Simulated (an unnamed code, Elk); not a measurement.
# Cost against accuracy in the optics of HfSeS (model structure)

Aim: to see which settings the spectrum of HfSeS (model structure) depends on, and what each costs. The structure is a model built here, which may or may not match a known phase. The cell is first relaxed with the unnamed code.

Calculated with Elk 11.2.3 (patched build); DFT, PBE, all-electron APW+lo, Dirac cores, scalar-relativistic bands, independent-particle optical response without local fields.

## 1. Starting point

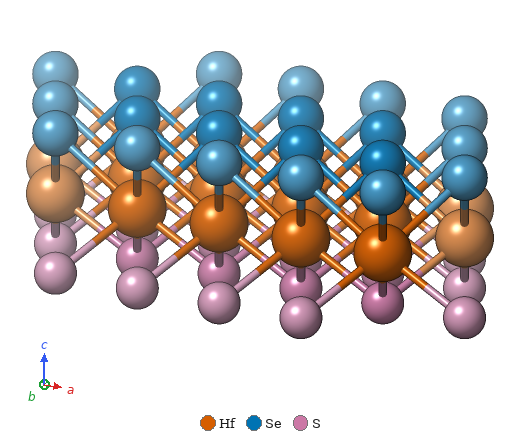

The cell as given, nearly edge on (hafnium orange, selenium blue, sulfur pink). 3×2×1 cells are drawn. Some periodic images of atoms are drawn too.

The cell holds 3 atoms: 1 Hf, 1 Se and 1 S. Cell: a = 3.750 Å, b = 6.495 Å, c = 29.795 Å, α = 90.0°, β = 90.0°, γ = 150.0°. All Zr replaced by Hf in a single layer of ZrSeS. Vacuum lies along c. The height across the vacuum is the one that the program set for its solve, not the one typed.

## 2. Relaxation

Spectra hang on bond lengths, so the cell is first brought to its minimum.

This step: DFT, PBE, plane-wave PAW, default files, scalar-relativistic, relaxation (unnamed code).

The input, input.yaml:

```yaml
crystal:
  lattice:
    - [3.7500238291, 2.9e-09, 0.0]
    - [-5.6250357461, 3.2476158965, 0.0]
    - [0.0, 0.0, 18.99728789]
  atoms:
    - { symbol: Hf, position: [0.0, 0.0, 0.49384164] }
    - { symbol: Se, position: [0.0, 0.6666666667, 0.57888726] }
    - { symbol: S, position: [0.0, 0.3333333333, 0.42111274] }
  periodic: [true, true, false]
kpoints:
  mp_grid: { grid: [12, 12, 1] }
scf:
  occupations: { method: fermi_dirac, width: 0.05 }
hamiltonian:
  xc: pbe
output:
  forces: true
  stress: true
relax:
  f_tol: 0.02
  max_steps: 50
  cell: {}
```

Command:

```sh
$ dft run input.yaml --threads 4 --pin off --max-ram 8192MiB --backend cpu --events-out ev --progress --plain --runs-dir out
```

Numbers of over 12 decimals in the logs are rounded to 6 here.

Log:

```text
[...]
F+E_penalty+E_count = -22096.87025583 eV   max|allowed force component| = 2.474e-4 eV/Å   (the final SCF, on the basis selected at the relaxed cell)
  cell:  # Å, volume = 355.4063 Å³
    - [3.711322, 2.834944955252902e-9, 0]
    - [-5.566983, 3.214099, 0]
    - [0, 0, 29.794576]
  atoms:
    - { symbol: Hf, position: [0, 0, 0.314845] }
    - { symbol: Se, position: [-1.1102230246251565e-16, 0.666667, 0.369470] }
    - { symbol: S, position: [0, 0.333333, 0.268172] }
[key lines of the parts left out:]
SCF converged after 7 iterations
Free energy (F): -22096.870256 eV
Fermi energy:    -5.408603 eV
P = ½ c Tr σ = -0.0026 N/m
```

It took 20 s on 4 threads of Arm Neoverse V2, shared host; peak memory 0.76 GiB.

With the open boundary the program solves in a cell lengthened to 29.8 Å along the normal; volumes below are of that cell.

Relaxation path:

| step | energy less that of the first step (eV) | largest force component (eV/Å) | volume (Å³) |
| --- | --- | --- | --- |
| 1 | 0.0000 | 0.0925 | 362.86 |
| 2 | -0.0075 | 0.0669 | 355.74 |
| 3 | -0.0072 | 0.0868 | 354.51 |
| 4 | -0.0078 | 0.0003 | 355.41 |
| 5* | -0.0076 | 0.0002 | 355.41 |

Relaxation steps marked * repeat the geometry before them on a plane-wave basis chosen anew for their cell, so energy and pressure can jump there. Relaxation step 3 was tried and not accepted.

The run keeps the 6 symmetry operations that it works with, so distortions that break them were not tested.

| cell as run | before | after | change |
| --- | --- | --- | --- |
| a (Å) | 3.750 | 3.711 | -1.0 % |
| b (Å) | 6.495 | 6.428 | -1.0 % |

The atoms that moved most (Å, along periodic axes as changes of fractional coordinates times the final cell, across vacuum about the mean position):

| atom | dx | dy | dz | length |
| --- | --- | --- | --- | --- |
| Se2 | 0.000 | 0.000 | 0.011 | 0.011 |
| S3 | 0.000 | 0.000 | -0.010 | 0.010 |

The relaxed structure:

```
Hf Se S
1.0
     3.71132    0.00000    0.00000
    -5.56698    3.21410    0.00000
     0.00000    0.00000   29.79458
Hf Se S
1 1 1
Direct
  0.00000 0.00000 0.31484
  0.00000 0.66667 0.36947
  0.00000 0.33333 0.26817
```

The relaxation ends with a largest force component of 2.5e-4 eV/Å.

## 3. Ground state

The self-consistent density comes first; it also tells whether there is a gap, which decides the occupations and the need for a Drude term.

This step: DFT, PBE, all-electron APW+lo, Dirac cores, scalar-relativistic bands, ground state (Elk 11.2.3 (patched build)).

The cell differs from the one that the last finished run ended in (c 29.795 → 18.997 Å).

The input, elk.in:

```
tasks
  0
  120

xctype
  20

nempty
  30

lorbcnd
  .true.

rgkmax
  7.0

swidth
  0.0018375

maxscl
  100

epsengy
  1e-05

sppath
  './'

avec
  7.013382425748 0.000000005319 0.000000000000
  -10.520073643228 6.073767339175 0.000000000000
  0.000000000000 0.000000000000 35.899671222770

atoms
  3
  'Hf.in'
  1
  1.000000000000 0.000000000000 0.493763621900   0.000 0.000 0.000
  'Se.in'
  1
  1.000000000000 0.666666666667 0.579435666100   0.000 0.000 0.000
  'S.in'
  1
  1.000000000000 0.333333333333 0.420564333900   0.000 0.000 0.000

ngridk
  30 30 1
```

Command:

```sh
$ OMP_NUM_THREADS=4 elk
```

Log:

```text
┌─────────────────────────┐
│ Elk code version 11.2.3 │
└─────────────────────────┘

All units are atomic (Hartree, Bohr, etc.)

┌─────────────────────────────────────────────────┐
│ Ground-state run starting from atomic densities │
└─────────────────────────────────────────────────┘

Lattice vectors :
   7.013382426      0.5319000000E-08   0.000000000
  -10.52007364       6.073767339       0.000000000
   0.000000000       0.000000000       35.89967122

Reciprocal lattice vectors :
  0.8958851689       1.551718633      -0.000000000
[...]
muffin-tins (core leakage)
  species : 1 (Hf)
[...]
species : 2 (Se)
   atom 1                    :    32.51743050     (  0.6643012260E-04)
  species : 3 (S)
   atom 1                    :    14.28442871     (  0.1358534576E-03)
 total in muffin-tins        :    116.7550569
 total calculated charge     :    121.9985165
 total charge                :    122.0000000
 error                       :   0.1483521076E-02

┌──────────────────────────────┐
│ Self-consistent loop stopped │
└──────────────────────────────┘

Warning : core states of species 3 leak from the muffin-tin :   0.1358534576E-03

Wrote STATE.OUT
[key lines of the parts left out:]
total energy                :     -17927.421624998
```

This step gave:

```
total energy           : -17927 Ha
Fermi energy           : -2.016 eV
DOS at the Fermi level : 2.49e-4 states/eV/cell
gap on the k-mesh      : 0.8404 eV
direct gap on the mesh : 1.638 eV
```

There is a gap, 0.84 eV on this mesh (points off the mesh can give less), so no carriers' term is needed.

## 4. Independent particles

With the density converged, the vertical transitions are summed over the zone.

This step: DFT, PBE, all-electron APW+lo, Dirac cores, scalar-relativistic bands, independent-particle optical response without local fields (Elk 11.2.3 (patched build)).

Changes to elk.in since step 3:

```diff
@@ -1,4 +1,7 @@
 tasks
-  0
-  120
+  121
+
+optcomp
+  1 1
+  3 3
 
@@ -17,9 +20,7 @@
 swidth
-  0.0018375
+  0.0036749
 
-maxscl
-  100
-
-epsengy
-  1e-05
+wplot
+  400 100 0
+  0.0 0.55124
```

Command:

```sh
$ OMP_NUM_THREADS=4 elk
```

Log:

```text
┌─────────────────────────────────┐
│ Elk code version 11.2.3 started │
└─────────────────────────────────┘

Info(readinput): the functional depends on the density's gradient
 muffin-tin radial points multiplied by    2.00000
 (not where nrmtscf is given)

┌────────────────────┐
│ Current task : 121 │
└────────────────────┘
Info(checkmt): changed muffin-tin radius of species 1 (Hf) from   2.8000 to   2.6539
Info(checkmt): changed muffin-tin radius of species 2 (Se) from   2.4000 to   2.3809
Info(checkmt): changed muffin-tin radius of species 3 (S) from   2.2000 to   2.1019

Info(findsymcrys): atomic basis shift (lattice) :
   0.000000000       0.000000000      0.5062363781
See GEOMETRY.OUT for new atomic positions

Info(dielectric):
 dielectric tensor written to EPSILON_ij.OUT
 optical conductivity written to SIGMA_ij.OUT
 for components
  i = 1, j = 1
  i = 3, j = 3

┌──────────────────┐
│ Elk code stopped │
└──────────────────┘
```

Read-outs, printed or worked out from the files:

| Property | Result |
| --- | --- |
| static polarisability along x | 5.667 Å |
| strongest absorbance peak | 2.136 eV |
| peak absorbance | 16.91 % |

The absorbance of the free sheet, E ∥ x has structure finer than the step of the table below, so its rows give means over 1 eV, whole bins alone (the curve runs from 0 to 15.0 eV). Peaks (eV: height): 2.1: 16.9, 6.2: 15.9, 12.1: 8.31.

Values under the direct gap are tails of Lorentzian lines. Table of absorbance of the free sheet, E ∥ x by photon energy; means over each step:

| photon energy (eV) | absorbance of the free sheet, E ∥ x (%) |
| --- | --- |
| 1 | 0.264 |
| 2 | 9.35 |
| 3 | 5.00 |
| 4 | 5.20 |
| 5 | 11.0 |
| 6 | 14.1 |
| 7 | 12.5 |
| 8 | 10.4 |
| 9 | 9.60 |
| 10 | 8.58 |
| 11 | 6.59 |
| 12 | 7.46 |
| 13 | 6.85 |
| 14 | 5.78 |

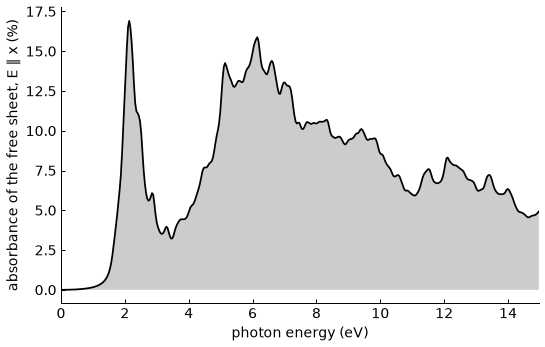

Absorbance of the free sheet, E ∥ x, plotted against photon energy.

## 5. RPA with local fields

Local fields let the induced charge screen the field inside the cell, which as a rule lowers ε, most along directions where the density is uneven.

This step: DFT, PBE, all-electron APW+lo, Dirac cores, scalar-relativistic bands, RPA, optical limit (Elk 11.2.3 (patched build)).

Changes to elk.in since step 4:

```diff
@@ -1,3 +1,9 @@
 tasks
-  121
+  320
+
+fxctype
+  1
+
+gmaxrf
+  2.2
```

Command:

```sh
$ OMP_NUM_THREADS=4 elk
```

Log:

```text

```

The run was cut off at its time limit.

## 6. Loss at finite momentum

The inverse dielectric function at finite momentum is what electrons and inelastic X-rays measure.

This step: DFT, PBE, all-electron APW+lo, Dirac cores, scalar-relativistic bands, RPA, finite momentum transfer (Elk 11.2.3 (patched build)).

Changes to elk.in since step 5:

```diff
@@ -9,5 +9,4 @@
 
-optcomp
-  1 1
-  3 3
+vecql
+  0.266666666667 0.000000000000 0.000000000000
 
@@ -30,3 +29,3 @@
   400 100 0
-  0.0 0.55124
+  0.0 1.10248
```

Command:

```sh
$ OMP_NUM_THREADS=4 elk
```

Log:

```text

```

The run was cut off at its time limit.

## 7. Results

- static polarisability along x: 5.67 Å
- strongest absorbance peak: 2.14 eV
- peak absorbance: 16.9 %

In words: In the base run the highest peak of the absorbance is 16.9 % of normally incident light, at 2.14 eV (E ∥ x, up to 15 eV). Excitons and phonon-assisted transitions are missing, and so are local fields; PBE gaps are as a rule too small, which pulls the onset down and the polarisability up. Spin-orbit coupling is left out although heavy atoms are present. The sum runs over mesh points, so small or evenly spaced maxima can still be ripples of the mesh. In the base run the cell is 19.0 Å high, and the in-plane polarisability is (ε − 1) times that height over 4π; a run in another cell uses its own height. Besides steps told in other documents, this task had 3 steps that ran out of time; those not told in a step above aren't shown.

[Machine, clock and banner lines and Python warnings are left out of the logs.]

[Logs are printed without paths, hosts, clocks, repeated set-up lines and the standing remarks that a program may print on its own settings, such as how far it seeks lower states.]

[Hosts, paths, dates, database ids (printed as entryN), source tags and the programs' standing remarks are cut or masked in the printed files.]
